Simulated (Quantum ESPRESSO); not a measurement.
**InP (F-43m): converging a phonon run**

Which settings are enough for the phonons of InP (F-43m)?

Calculated with Quantum ESPRESSO 7.5; DFT LDA, scalar-relativistic, plane waves, PseudoDojo norm-conserving pseudopotentials.

The experiments to compare with:

“Effect of the Indentation Load on the Raman Spectra of the InP Crystal” (2022, pmc:9331096) reports for InP, zinc blende (B3), by confocal micro-Raman, 532 nm (undoped (001) wafer, vertical gradient freeze, not indented): Raman mode (TO) 306.9 ± 0.3 cm⁻¹ [TO mode is forbidden in backscattering from a (001) surface, so the line is weak].

The database entry behind the starting cell differs from later determinations by our own check (0.1 to 0.3 % short, probably kX units), so it need not match the best structure at ambient conditions.

**1. Starting point**

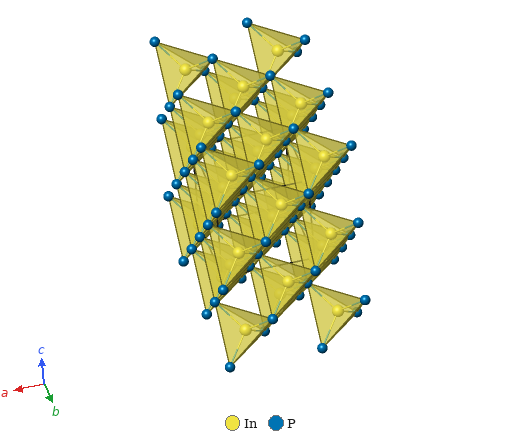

The starting structure, seen from a free direction (indium yellow, phosphorus blue). 1×2×2 cells are drawn. This picture shows the conventional cell, with its axes. Some periodic images of atoms are drawn too.

Structure file:

```
CELL_PARAMETERS angstrom
-2.93050 0.00000 2.93050
0.00000 2.93050 2.93050
-2.93050 2.93050 0.00000
ATOMIC_POSITIONS crystal
In 0.00000 0.00000 0.00000
P 0.25000 0.25000 0.25000
```

**2. A first look**

Before anything dear is run, a loose run with smearing shows whether this is a metal and how far the cell is from rest.

probe.in

```
&CONTROL
  calculation = 'scf'
  prefix      = 'x'
  outdir      = './tmp'
  pseudo_dir  = './pseudo'
  tprnfor     = .true.
  tstress     = .true.
  verbosity   = 'high'
/
&SYSTEM
  ibrav       = 2
  celldm(1)   = 11.07568482
  nat         = 2
  ntyp        = 2
  ecutwfc     = 77.0
  occupations = 'smearing'
  smearing    = 'gaussian'
  degauss     = 0.01
/
&ELECTRONS
  conv_thr         = 1.0d-07
  mixing_beta      = 0.7
  electron_maxstep = 100
/
ATOMIC_SPECIES
 In    114.8180  In.upf
 P      30.9738  P.upf
ATOMIC_POSITIONS crystal
 In     0.000000000   0.000000000   0.000000000
 P      0.250000000   0.250000000   0.250000000
K_POINTS automatic
 6 6 6 0 0 0
```

Command:

```sh
> OMP_NUM_THREADS=1 mpirun -n 8 pw.x -nk 8 -in probe.in > probe.out
```

What it wrote:

```text
[banners, grids, parts of the stress and lines that vanish by symmetry left out]
Program PWSCF v.7.5
     bravais-lattice index     =            2
     lattice parameter (alat)  =      11.0757  a.u.
[...]
kinetic-energy cutoff     =      77.0000  Ry
     charge density cutoff     =     308.0000  Ry
     scf convergence threshold =      1.0E-07
[...]
Exchange-correlation= SLA  PW   NOGX NOGC
                           (   1   4   0   0   0   0   0)
[...]
24 Sym. Ops. (no inversion) found
[...]
(     0          1          0      )
                  (     0          0          1      )
[...]
(  0.0000000  1.0000000  0.0000000 )
                  (  0.0000000  0.0000000  1.0000000 )
[...]
(     1          0         -1      )
                  (     0          0         -1      )
[...]
(  0.0000000  1.0000000  0.0000000 )
[...]
(    -1          0          1      )
                  (    -1          0          0      )
[...]
(  0.0000000  0.0000000  1.0000000 )
                  (  0.0000000 -1.0000000  0.0000000 )
[...]
number of k points=    16  Gaussian smearing, width (Ry)=  0.0100
[...]
End of self-consistent calculation
[...]
the Fermi energy is     7.1494 ev
!    total energy              =    -146.43744945 Ry
[...]
convergence has been achieved in   6 iterations
[...]
atom    1 type  1   force =     0.00000000    0.00000000    0.00000000
     atom    2 type  2   force =     0.00000000    0.00000000    0.00000000
[...]
Total force =     0.000000     Total SCF correction =     0.000000
[...]
total   stress  (Ry/bohr**3)                   (kbar)     P=      -13.92
[...]
XML data file, charge density, pseudopotentials, collected wavefunctions

   JOB DONE.
```

Wall time 2.5 s (8 MPI ranks of Arm Neoverse V1, shared host).

Read from the output:

```yaml
volume_per_atom: 25.17 Å³
pressure: -1.392 GPa
gap_on_the_k_mesh: 0.4830 eV
```

A gap of 0.48 eV opens on this mesh, so the crystal is taken as an insulator; the start stands at -1.4 GPa.

**3. Relaxing the cell and atoms**

The relaxation runs at a cutoff a fifth above that of the response, since stress converges more slowly with the basis than frequencies do. Forces and stress are brought to rest with tight thresholds.

relax.in

```
&CONTROL
  calculation   = 'vc-relax'
  prefix        = 'x'
  outdir        = './tmp'
  pseudo_dir    = './pseudo'
  tprnfor       = .true.
  tstress       = .true.
  forc_conv_thr = 2.0d-05
  etot_conv_thr = 1.0d-07
  nstep         = 40
/
&SYSTEM
  ibrav       = 2
  celldm(1)   = 11.07568482
  nat         = 2
  ntyp        = 2
  ecutwfc     = 92
  occupations = 'fixed'
  nbnd        = 11
/
&ELECTRONS
  conv_thr         = 1.0d-11
  mixing_beta      = 0.7
  electron_maxstep = 100
/
&IONS
/
&CELL
  press_conv_thr = 0.2
/
ATOMIC_SPECIES
 In    114.8180  In.upf
 P      30.9738  P.upf
ATOMIC_POSITIONS crystal
 In     0.000000000   0.000000000   0.000000000
 P      0.250000000   0.250000000   0.250000000
K_POINTS automatic
 10 10 10 0 0 0
```

Command:

```sh
> OMP_NUM_THREADS=1 mpirun -n 8 pw.x -nk 8 -in relax.in > relax.out
```

What it wrote:

```text
[banners, grids, parts of the stress and lines that vanish by symmetry left out]
[banner, memory and clock lines left out]
Program PWSCF v.7.5

[...]
kinetic-energy cutoff     =      92.0000  Ry
     charge density cutoff     =     368.0000  Ry
     scf convergence threshold =      1.0E-11
[...]
energy convergence thresh.=      1.0E-07
     force convergence thresh. =      2.0E-05
     press convergence thresh. =      2.0E-01
     Exchange-correlation= SLA  PW   NOGX NOGC
                           (   1   4   0   0   0   0   0)
[...]
24 Sym. Ops. (no inversion) found
[...]
number of k points=    47
[...]
End of self-consistent calculation
[...]
highest occupied, lowest unoccupied level (ev):     6.8814    7.3682
!    total energy              =    -146.43855060 Ry
[...]
convergence has been achieved in  11 iterations
[...]
atom    1 type  1   force =     0.00000000    0.00000000    0.00000000
     atom    2 type  2   force =     0.00000000    0.00000000    0.00000000
     Total force =     0.000000     Total SCF correction =     0.000000
[...]
total   stress  (Ry/bohr**3)                   (kbar)     P=      -13.42
[...]
number of bfgs steps    =   0
[...]
CELL_PARAMETERS (alat= 11.07568482)
[...]
ATOMIC_POSITIONS (crystal)
In               0.0000000000        0.0000000000        0.0000000000
P                0.2500000000        0.2500000000        0.2500000000
[...]
New effective cutoffs (rho, wfc):  368.56   92.42
[...]
End of self-consistent calculation
[...]
highest occupied, lowest unoccupied level (ev):     6.9697    7.4940
!    total energy              =    -146.43872661 Ry
[...]
convergence has been achieved in   5 iterations
[...]
atom    1 type  1   force =     0.00000000    0.00000000    0.00000000
     atom    2 type  2   force =    -0.00000000    0.00000000   -0.00000000
     Total force =     0.000000     Total SCF correction =     0.000000
[...]
total   stress  (Ry/bohr**3)                   (kbar)     P=       -8.89
[...]
number of bfgs steps    =   1
[...]
CELL_PARAMETERS (alat= 11.07568482)
[...]
ATOMIC_POSITIONS (crystal)
In              -0.0000000000        0.0000000000       -0.0000000000
P                0.2500000000        0.2500000000        0.2500000000
[...]
New effective cutoffs (rho, wfc):  371.10   93.06
[...]
End of self-consistent calculation
[...]
highest occupied, lowest unoccupied level (ev):     7.1038    7.6845
!    total energy              =    -146.43885330 Ry
[...]
convergence has been achieved in   8 iterations
[...]
atom    1 type  1   force =     0.00000000    0.00000000    0.00000000
     atom    2 type  2   force =    -0.00000000   -0.00000000    0.00000000
     Total force =     0.000000     Total SCF correction =     0.000000
[...]
total   stress  (Ry/bohr**3)                   (kbar)     P=       -1.82
[...]
number of bfgs steps    =   2
[...]
CELL_PARAMETERS (alat= 11.07568482)
[...]
ATOMIC_POSITIONS (crystal)
[...]
New effective cutoffs (rho, wfc):  371.75   93.22
[...]
End of self-consistent calculation
[...]
highest occupied, lowest unoccupied level (ev):     7.1382    7.7334
!    total energy              =    -146.43885859 Ry
[...]
convergence has been achieved in   7 iterations
[...]
atom    1 type  1   force =     0.00000000    0.00000000    0.00000000
     atom    2 type  2   force =    -0.00000000   -0.00000000   -0.00000000
     Total force =     0.000000     Total SCF correction =     0.000000
[...]
total   stress  (Ry/bohr**3)                   (kbar)     P=        0.04
[...]
number of bfgs steps    =   3
[...]
small trust_radius: resetting bfgs history
[...]
CELL_PARAMETERS (alat= 11.07568482)
[...]
ATOMIC_POSITIONS (crystal)
[...]
New effective cutoffs (rho, wfc):  371.74   93.22
[...]
End of self-consistent calculation
[...]
highest occupied, lowest unoccupied level (ev):     7.1380    7.7329
!    total energy              =    -146.43885859 Ry
[...]
convergence has been achieved in   3 iterations
[...]
atom    1 type  1   force =     0.00000000    0.00000000    0.00000000
     atom    2 type  2   force =     0.00000000    0.00000000   -0.00000000
     Total force =     0.000000     Total SCF correction =     0.000000
[...]
total   stress  (Ry/bohr**3)                   (kbar)     P=        0.03
[...]
bfgs converged in   5 scf cycles and   4 bfgs steps
[...]
End of BFGS Geometry Optimization
     Final enthalpy           =    -146.4388585874 Ry
     File ./tmp/x.bfgs deleted, as requested
[...]
CELL_PARAMETERS (alat= 11.07568482)
[...]
ATOMIC_POSITIONS (crystal)
In              -0.0000000000        0.0000000000       -0.0000000000
P                0.2500000000        0.2500000000        0.2500000000
[...]
Final scf calculation at the relaxed structure.
[...]
kinetic-energy cutoff     =      92.0000  Ry
     charge density cutoff     =     368.0000  Ry
     scf convergence threshold =      1.0E-13
[...]
press convergence thresh. =      2.0E-01
     Exchange-correlation= SLA  PW   NOGX NOGC
                           (   1   4   0   0   0   0   0)
[...]
24 Sym. Ops. (no inversion) found
[...]
number of k points=    47
[...]
c_bands:  1 eigenvalues not converged
     c_bands:  1 eigenvalues not converged
[...]
End of self-consistent calculation
[...]
highest occupied, lowest unoccupied level (ev):     7.1380    7.7329
!    total energy              =    -146.43885703 Ry
[...]
convergence has been achieved in  12 iterations
[...]
atom    1 type  1   force =    -0.00000000   -0.00000000    0.00000000
     atom    2 type  2   force =     0.00000000    0.00000000   -0.00000000
     Total force =     0.000000     Total SCF correction =     0.000000
[...]
total   stress  (Ry/bohr**3)                   (kbar)     P=        0.04
[...]
XML data file, charge density, pseudopotentials, collected wavefunctions
```

Run time: 34 s. Hardware: 8 MPI ranks; 4.5 min of CPU time.

The steps of the relaxation:

```tsv
step	energy less that of the first step (eV)	largest force (eV/Å)	pressure (GPa)	volume (Å³)
1	0.0000	0.0000	-1.34	50.33
2	-0.0024	0.0000	-0.89	49.99
3	-0.0041	0.0000	-0.18	49.48
4	-0.0042	0.0000	0.00	49.35
5	-0.0042	0.0000	0.00	49.35
6	-0.0042	0.0000	0.00	49.35
```

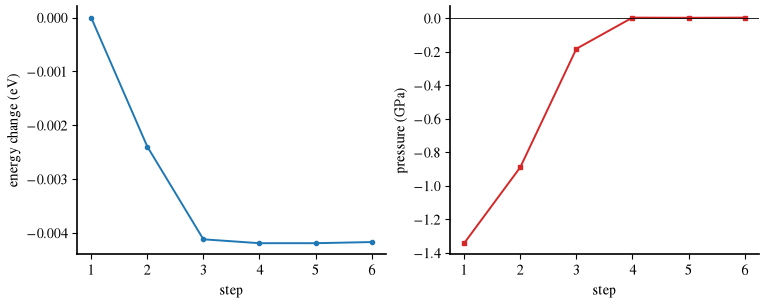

Energy and pressure along the relaxation.

```tsv
conventional cell, symmetrised	before	after	change
a (Å)	5.861	5.823	-0.7 %
b (Å)	5.861	5.823	-0.7 %
c (Å)	5.861	5.823	-0.7 %
volume (Å³/atom)	25.17	24.67	-2.0 %
```

Final coordinates:

```cif
data_structure
_symmetry_space_group_name_H-M 'P 1'
_symmetry_Int_Tables_number 1
_cell_length_a 4.1172
_cell_length_b 4.1172
_cell_length_c 4.1172
_cell_angle_alpha 60.000
_cell_angle_beta 60.000
_cell_angle_gamma 60.000
_cell_volume 49.35
loop_
_atom_site_label
_atom_site_type_symbol
_atom_site_fract_x
_atom_site_fract_y
_atom_site_fract_z
_atom_site_occupancy
In1 In 0.00000 0.00000 0.00000 1
P2 P 0.25000 0.25000 0.25000 1
```

The last row of the table of steps is pw.x's closing run on a basis chosen anew for the final cell, so its energy can jump.

Numbers from this step:

```
volume per atom   : 24.67 Å³
pressure          : 0.004 GPa
gap on the k-mesh : 0.5949 eV
```

The volume changes by -2.0 % from the cell with which this run began.

**4. Self-consistent run for the response**

The response is built on this ground state, so it is converged far tighter than an energy would need. With a gap, occupations are fixed, which also allows the response to an electric field.

scf.in

```
&CONTROL
  calculation = 'scf'
  prefix      = 'x'
  outdir      = './tmp'
  pseudo_dir  = './pseudo'
  tprnfor     = .true.
  tstress     = .true.
/
&SYSTEM
  ibrav       = 2
  celldm(1)   = 11.0029994
  nat         = 2
  ntyp        = 2
  ecutwfc     = 77.0
  occupations = 'fixed'
  nbnd        = 11
/
&ELECTRONS
  conv_thr         = 1.0d-12
  mixing_beta      = 0.7
  electron_maxstep = 100
/
ATOMIC_SPECIES
 In    114.8180  In.upf
 P      30.9738  P.upf
ATOMIC_POSITIONS crystal
 In     0.000000000   0.000000000   0.000000000
 P      0.250000000   0.250000000   0.250000000
K_POINTS automatic
 12 12 12 0 0 0
```

Command:

```sh
> OMP_NUM_THREADS=1 mpirun -n 8 pw.x -nk 8 -in scf.in > scf.out
```

What it wrote:

```text
[banners, grids, parts of the stress and lines that vanish by symmetry left out]
[banner, memory and clock lines left out]
Program PWSCF v.7.5

[...]
kinetic-energy cutoff     =      77.0000  Ry
     charge density cutoff     =     308.0000  Ry
     scf convergence threshold =      1.0E-12
[...]
Exchange-correlation= SLA  PW   NOGX NOGC
                           (   1   4   0   0   0   0   0)
[...]
24 Sym. Ops. (no inversion) found
[...]
number of k points=    72
[...]
End of self-consistent calculation
[...]
highest occupied, lowest unoccupied level (ev):     7.1376    7.7328
!    total energy              =    -146.43886520 Ry
[...]
convergence has been achieved in  10 iterations
[...]
atom    1 type  1   force =     0.00000000    0.00000000    0.00000000
     atom    2 type  2   force =    -0.00000000   -0.00000000    0.00000000
     Total force =     0.000000     Total SCF correction =     0.000000
[...]
total   stress  (Ry/bohr**3)                   (kbar)     P=        0.04
[...]
XML data file, charge density, pseudopotentials, collected wavefunctions
```

Wall time 10 s (8 MPI ranks); 81 s of CPU time.

Read from the output:

```
gap on the k-mesh : 0.5952 eV
```

The cell stands at 0.004 GPa, close enough for phonons.

[end of part 1 of 4]

[Host names and launcher messages were left out of these logs when they were recorded.]

[Logs are printed without paths, hosts, clocks, repeated set-up lines and the standing remarks that a program may print on its own settings, such as how far it seeks lower states.]

[Hosts, paths, dates, database ids (printed as entryN), source tags and the programs' standing remarks are cut or masked in the printed files.]
